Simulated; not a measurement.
# Infrared spectrum of TlCl from first principles

TlCl, cubic, space group Fm3̄m (No. 225), with a = 6.109 Å. Zone-centre modes computed with LDA by linear response on a 2 × 2 × 2 mesh of wavevectors (a plane-wave cutoff of 844 eV and 6 × 6 × 6 k-points). Each line is drawn with a width of 4 cm⁻¹, chosen for the plot; the lines are those of transverse modes, and the longitudinal ones of polar modes lie higher.

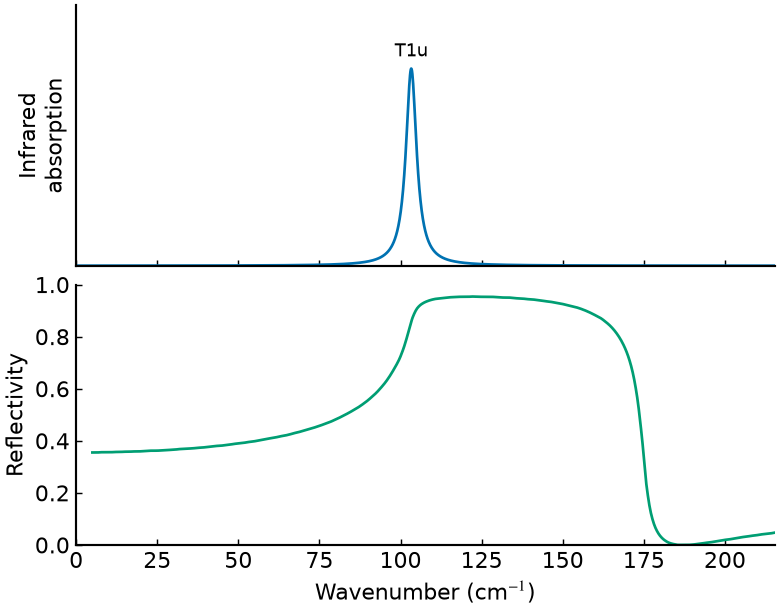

With two atoms in the primitive cell there are 3 optical modes. The two transverse ones lie at 103.3 cm⁻¹; the longitudinal one is lifted by its electric field. The vibrations raise the dielectric constant from 5.47 (electrons alone) to 15.67. By the Lyddane–Sachs–Teller relation the longitudinal partner of the single infrared mode then lies at 175 cm⁻¹. More than 80 % of the light is reflected from about 100 to 165 cm⁻¹: the reststrahlen band. The reflectivity treats each mode as an oscillator whose damping is assumed to be 2 % of its frequency. Away from the zone centre this structure has imaginary frequencies with LDA, so it isn't stable at this level.

TlCl normally takes another structure (Pm3̄m).

Run time: 1.8 min on 2 threads of Arm Neoverse N1, shared host (DFPT phonons, LDA, TlCl, 2 atoms, k-mesh 6×6×6, cutoff 843.6 eV, q-mesh 2×2×2).
